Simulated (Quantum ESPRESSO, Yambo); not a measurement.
# RbCl (Fm-3m): a self-consistent loop beyond G0W0, cycle by cycle, part 2 of 2

Wanted: G0W0 and self-consistent gaps of RbCl (Fm-3m).

Quantum ESPRESSO 7.5 and Yambo 5.3.0; PBE and many-body steps on it, plane waves. Known limits of the many-body steps: not at the basis limit; no spin-orbit coupling.

So far. Step 5 (evGW0, cycle 1): Against G0W0 in Yambo (4×4×4 mesh, 112 bands, screening to 122.5 eV, Godby-Needs plasmon pole), the gap moves by +0.180 eV. Step 6 (evGW0, cycle 2): Against the cycle before, the gap moves by +0.013 eV.

## (7) evGW0, cycle 3

Level of this step: evGW0 on PBE, plane waves, norm-conserving pseudopotentials (Yambo).

Input file gw5.in:

```
HF_and_locXC
gw0
dyson
ppa
em1d
rim_cut
RandQpts= 1000000
RandGvec= 1 RL
EXXRLvcs= 50 Ry
VXCRLvcs= 200 Ry
Chimod= "HARTREE"
% BndsRnXp
 1 | 112 |
%
NGsBlkXp= 9 Ry
% LongDrXp
 1 | 1 | 1 |
%
% GbndRnge
 1 | 112 |
%
DysSolver= "n"
ExtendOut
PPAPntXp= 27.21138 eV
% QPkrange
 1 | 8 | 2 | 12 |
%
GfnQPdb= "E < ./gw4_fix/ndb.QP"
```

Run with:

```console
$ OMP_NUM_THREADS=1 mpirun -n 4 yambo -F gw5.in -J gw5,gw1_W -C gw5 > gw5.log
```

What it wrote:

```text
 Yambo, version 5.3.0

 [02] CORE Variables Setup
 =========================

  [... cell, symmetries and grids as in the set-up ...]

  [02.05] Energies & Occupations
  ==============================

  [X] === General ===
  [X] Electronic Temperature                        :  0.000000  0.000000 [eV K]
  [X] Bosonic    Temperature                        :  0.000000  0.000000 [eV K]
  [X] Finite Temperature mode                       : no
  [X] El. density                                   :  0.22475E+24 [cm-3]
[...]
Sx RL components                                 :  2891

   QP @ state[ 1 ] K range                          :   1   8
   QP @ state[ 1 ] b range                          :   2  12
   GF energies kind                                 : Perdew, Burke & Ernzerhof(X)+Perdew, Burke & Ernzerhof(C)+ E < ./gw2/ndb.QP + @E Fit+ E < ./gw3_fix/
   GF WF`s kind                                     : Perdew, Burke & Ernzerhof(X)+Perdew, Burke & Ernzerhof(C)
   Xs energies kind                                 : Perdew, Burke & Ernzerhof(X)+Perdew, Burke & Ernzerhof(C)
   Xs WF`s kind                                     : Perdew, Burke & Ernzerhof(X)+Perdew, Burke & Ernzerhof(C)

 [13] Game Over & Game summary
```

Numbers from this step:

* quasiparticle gap on the mesh: 7.922 eV
* gap of the density functional on the mesh: 5.003 eV
* k of the valence top: 0, 0, 0
* k of the conduction bottom: 0, 0, 0
* least direct quasiparticle gap on the computed points: 7.922 eV

Against the cycle before, the gap moves by +0.001 eV.

The program's own table gives 8.202 eV, which is too large where the input levels are shifted: this version takes Σc at the unshifted level E₀, yet steps from the shifted one. The value above is the Newton step from E₀, E₀ + Z(Σc + Σx − Vxc), rebuilt from the printed columns.

## (8) evGW, cycle 1

This step: evGW on PBE, plane waves, norm-conserving pseudopotentials.

gw6.in, as its differences from gw5.in of step 7:

```diff
@@ -27,2 +27,3 @@
 %
-GfnQPdb= "E < ./gw4_fix/ndb.QP"
+GfnQPdb= "E < ./gw2/ndb.QP"
+XfnQPdb= "E < ./gw2/ndb.QP"
```

Run with:

```console
$ OMP_NUM_THREADS=1 mpirun -n 4 yambo -F gw6.in -J gw6 -C gw6 > gw6.log
```

What it wrote:

```text
 Yambo, version 5.3.0

 [02] CORE Variables Setup
 =========================

  [... cell, symmetries and grids as in the set-up ...]

  [02.05] Energies & Occupations
  ==============================

  [X] === General ===
  [X] Electronic Temperature                        :  0.000000  0.000000 [eV K]
  [X] Bosonic    Temperature                        :  0.000000  0.000000 [eV K]
  [X] Finite Temperature mode                       : no
  [X] El. density                                   :  0.22475E+24 [cm-3]
[...]
Sx RL components                                 :  2891

   QP @ state[ 1 ] K range                          :   1   8
   QP @ state[ 1 ] b range                          :   2  12
   GF energies kind                                 : Perdew, Burke & Ernzerhof(X)+Perdew, Burke & Ernzerhof(C)+ E < ./gw2/ndb.QP + @E Fit
   GF WF`s kind                                     : Perdew, Burke & Ernzerhof(X)+Perdew, Burke & Ernzerhof(C)
   Xs energies kind                                 : Perdew, Burke & Ernzerhof(X)+Perdew, Burke & Ernzerhof(C)
   Xs WF`s kind                                     : Perdew, Burke & Ernzerhof(X)+Perdew, Burke & Ernzerhof(C)

 [15] Game Over & Game summary
```

Numbers from this step:

* quasiparticle gap on the mesh: 8.480 eV
* gap of the density functional on the mesh: 5.003 eV
* k of the valence top: 0, 0, 0
* k of the conduction bottom: 0, 0, 0
* least direct quasiparticle gap on the computed points: 8.480 eV

Against G0W0 in Yambo (4×4×4 mesh, 112 bands, screening to 122.5 eV, Godby-Needs plasmon pole), the gap moves by +0.752 eV.

The program's own table gives 8.696 eV, which is too large where the input levels are shifted: this version takes Σc at the unshifted level E₀, yet steps from the shifted one. The value above is the Newton step from E₀, E₀ + Z(Σc + Σx − Vxc), rebuilt from the printed columns.

## (9) evGW, cycle 2

gw7.in, as its differences from gw6.in of step 8:

```diff
@@ -27,3 +27,3 @@
 %
-GfnQPdb= "E < ./gw2/ndb.QP"
-XfnQPdb= "E < ./gw2/ndb.QP"
+GfnQPdb= "E < ./gw6_fix/ndb.QP"
+XfnQPdb= "E < ./gw6_fix/ndb.QP"
```

Run with:

```console
$ OMP_NUM_THREADS=1 mpirun -n 4 yambo -F gw7.in -J gw7 -C gw7 > gw7.log
```

What it wrote:

```text
 Yambo, version 5.3.0

 [02] CORE Variables Setup
 =========================

  [... cell, symmetries and grids as in the set-up ...]

  [02.05] Energies & Occupations
  ==============================

  [X] === General ===
  [X] Electronic Temperature                        :  0.000000  0.000000 [eV K]
  [X] Bosonic    Temperature                        :  0.000000  0.000000 [eV K]
  [X] Finite Temperature mode                       : no
  [X] El. density                                   :  0.22475E+24 [cm-3]
[...]
Sx RL components                                 :  2891

   QP @ state[ 1 ] K range                          :   1   8
   QP @ state[ 1 ] b range                          :   2  12
   GF energies kind                                 : Perdew, Burke & Ernzerhof(X)+Perdew, Burke & Ernzerhof(C)+ E < ./gw2/ndb.QP + @E Fit+ E < ./gw6_fix/
   GF WF`s kind                                     : Perdew, Burke & Ernzerhof(X)+Perdew, Burke & Ernzerhof(C)
   Xs energies kind                                 : Perdew, Burke & Ernzerhof(X)+Perdew, Burke & Ernzerhof(C)
   Xs WF`s kind                                     : Perdew, Burke & Ernzerhof(X)+Perdew, Burke & Ernzerhof(C)

 [15] Game Over & Game summary
```

Numbers from this step:

| Property | Result |
| --- | --- |
| quasiparticle gap on the mesh | 8.666 eV |
| gap of the density functional on the mesh | 5.003 eV |
| k of the valence top | 0, 0, 0 |
| k of the conduction bottom | 0, 0, 0 |
| least direct quasiparticle gap on the computed points | 8.666 eV |

Against the cycle before, the gap moves by +0.186 eV.

The program's own table gives 8.916 eV, which is too large where the input levels are shifted: this version takes Σc at the unshifted level E₀, yet steps from the shifted one. The value above is the Newton step from E₀, E₀ + Z(Σc + Σx − Vxc), rebuilt from the printed columns.

## (10) evGW, cycle 3

gw8.in, as its differences from gw7.in of step 9:

```diff
@@ -27,3 +27,3 @@
 %
-GfnQPdb= "E < ./gw6_fix/ndb.QP"
-XfnQPdb= "E < ./gw6_fix/ndb.QP"
+GfnQPdb= "E < ./gw7_fix/ndb.QP"
+XfnQPdb= "E < ./gw7_fix/ndb.QP"
```

Run with:

```console
$ OMP_NUM_THREADS=1 mpirun -n 4 yambo -F gw8.in -J gw8 -C gw8 > gw8.log
```

What it wrote:

```text
 Yambo, version 5.3.0

 [02] CORE Variables Setup
 =========================

  [... cell, symmetries and grids as in the set-up ...]

  [02.05] Energies & Occupations
  ==============================

  [X] === General ===
  [X] Electronic Temperature                        :  0.000000  0.000000 [eV K]
  [X] Bosonic    Temperature                        :  0.000000  0.000000 [eV K]
  [X] Finite Temperature mode                       : no
  [X] El. density                                   :  0.22475E+24 [cm-3]
[...]
Sx RL components                                 :  2891

   QP @ state[ 1 ] K range                          :   1   8
   QP @ state[ 1 ] b range                          :   2  12
   GF energies kind                                 : Perdew, Burke & Ernzerhof(X)+Perdew, Burke & Ernzerhof(C)+ E < ./gw2/ndb.QP + @E Fit+ E < ./gw6_fix/
   GF WF`s kind                                     : Perdew, Burke & Ernzerhof(X)+Perdew, Burke & Ernzerhof(C)
   Xs energies kind                                 : Perdew, Burke & Ernzerhof(X)+Perdew, Burke & Ernzerhof(C)
   Xs WF`s kind                                     : Perdew, Burke & Ernzerhof(X)+Perdew, Burke & Ernzerhof(C)

 [15] Game Over & Game summary
```

Numbers from this step:

```yaml
quasiparticle_gap_on_the_mesh: 8.716 eV
gap_of_the_density_functional_on_the_mesh: 5.003 eV
k_of_the_valence_top: 0, 0, 0
k_of_the_conduction_bottom: 0, 0, 0
least_direct_quasiparticle_gap_on_the_computed_points: 8.716 eV
```

Against the cycle before, the gap moves by +0.050 eV.

The program's own table gives 8.973 eV, which is too large where the input levels are shifted: this version takes Σc at the unshifted level E₀, yet steps from the shifted one. The value above is the Newton step from E₀, E₀ + Z(Σc + Σx − Vxc), rebuilt from the printed columns.

## (11) evGW, cycle 4

gw9.in, as its differences from gw8.in of step 10:

```diff
@@ -27,3 +27,3 @@
 %
-GfnQPdb= "E < ./gw7_fix/ndb.QP"
-XfnQPdb= "E < ./gw7_fix/ndb.QP"
+GfnQPdb= "E < ./gw8_fix/ndb.QP"
+XfnQPdb= "E < ./gw8_fix/ndb.QP"
```

Run with:

```console
$ OMP_NUM_THREADS=1 mpirun -n 4 yambo -F gw9.in -J gw9 -C gw9 > gw9.log
```

What it wrote:

```text
 Yambo, version 5.3.0

 [02] CORE Variables Setup
 =========================

  [... cell, symmetries and grids as in the set-up ...]

  [02.05] Energies & Occupations
  ==============================

  [X] === General ===
  [X] Electronic Temperature                        :  0.000000  0.000000 [eV K]
  [X] Bosonic    Temperature                        :  0.000000  0.000000 [eV K]
  [X] Finite Temperature mode                       : no
  [X] El. density                                   :  0.22475E+24 [cm-3]
[...]
Sx RL components                                 :  2891

   QP @ state[ 1 ] K range                          :   1   8
   QP @ state[ 1 ] b range                          :   2  12
   GF energies kind                                 : Perdew, Burke & Ernzerhof(X)+Perdew, Burke & Ernzerhof(C)+ E < ./gw2/ndb.QP + @E Fit+ E < ./gw6_fix/
   GF WF`s kind                                     : Perdew, Burke & Ernzerhof(X)+Perdew, Burke & Ernzerhof(C)
   Xs energies kind                                 : Perdew, Burke & Ernzerhof(X)+Perdew, Burke & Ernzerhof(C)
   Xs WF`s kind                                     : Perdew, Burke & Ernzerhof(X)+Perdew, Burke & Ernzerhof(C)

 [15] Game Over & Game summary
```

This step gave:

* quasiparticle gap on the mesh: 8.712 eV
* gap of the density functional on the mesh: 5.003 eV
* k of the valence top: 0, 0, 0
* k of the conduction bottom: 0, 0, 0
* least direct quasiparticle gap on the computed points: 8.712 eV

Against the cycle before, the gap moves by −0.004 eV.

The program's own table gives 8.972 eV, which is too large where the input levels are shifted: this version takes Σc at the unshifted level E₀, yet steps from the shifted one. The value above is the Newton step from E₀, E₀ + Z(Σc + Σx − Vxc), rebuilt from the printed columns.

## (12) Side by side

```
           run   mesh  bands  screening cutoff (eV)  DFT gap (eV)  gap on the mesh (eV)  direct (eV)
          G0W0  4×4×4    112                  122.5         5.003                 7.729        7.729
evGW0, cycle 1  4×4×4    112                  122.5         5.003                 7.909        7.909
evGW0, cycle 2  4×4×4    112                  122.5         5.003                 7.922        7.922
evGW0, cycle 3  4×4×4    112                  122.5         5.003                 7.922        7.922
 evGW, cycle 1  4×4×4    112                  122.5         5.003                 8.480        8.480
 evGW, cycle 2  4×4×4    112                  122.5         5.003                 8.666        8.666
 evGW, cycle 3  4×4×4    112                  122.5         5.003                 8.716        8.716
 evGW, cycle 4  4×4×4    112                  122.5         5.003                 8.712        8.712
```

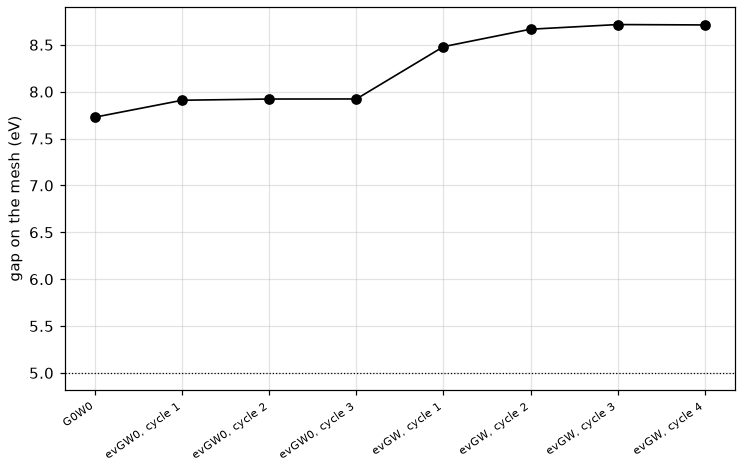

The gap through the cycles; the dotted line is the starting gap.

## (13) Outcome

```json
{
 "G0W0": "7.729 eV",
 "evGW0, cycle 1": "7.909 eV",
 "evGW0, cycle 2": "7.922 eV",
 "evGW0, cycle 3": "7.922 eV",
 "evGW, cycle 1": "8.480 eV",
 "evGW, cycle 2": "8.666 eV",
 "evGW, cycle 3": "8.716 eV",
 "evGW, cycle 4": "8.712 eV",
 "known limits": "not at the basis limit; no spin-orbit coupling"
}
```

In words: evGW0 ends at 7.92 eV, +0.19 eV from G0W0, after 3 cycles; the last moved the gap by 0.001 eV. evGW ends at 8.71 eV, +0.98 eV from G0W0, after 4 cycles; the last moved the gap by 0.004 eV. Bands and cutoff are finite, so the gap is not at the basis limit. The miss can reach some tenths of an eV and take either sign; the mesh is an error of its own. The many-body steps are scalar-relativistic: spin-orbit coupling is not in them.

[Paths, hosts, dates, memory and timing lines, banners, echoed tables and standing remarks are left out of the program output.]

[Logs are printed without paths, hosts, clocks, repeated set-up lines and the standing remarks that a program may print on its own settings, such as how far it seeks lower states.]

[Runs of the session that timed out or met a known fault of the program may be left out.]

[Hosts, paths, dates, database ids (printed as entryN), source tags and the programs' standing remarks are cut or masked in the printed files.]
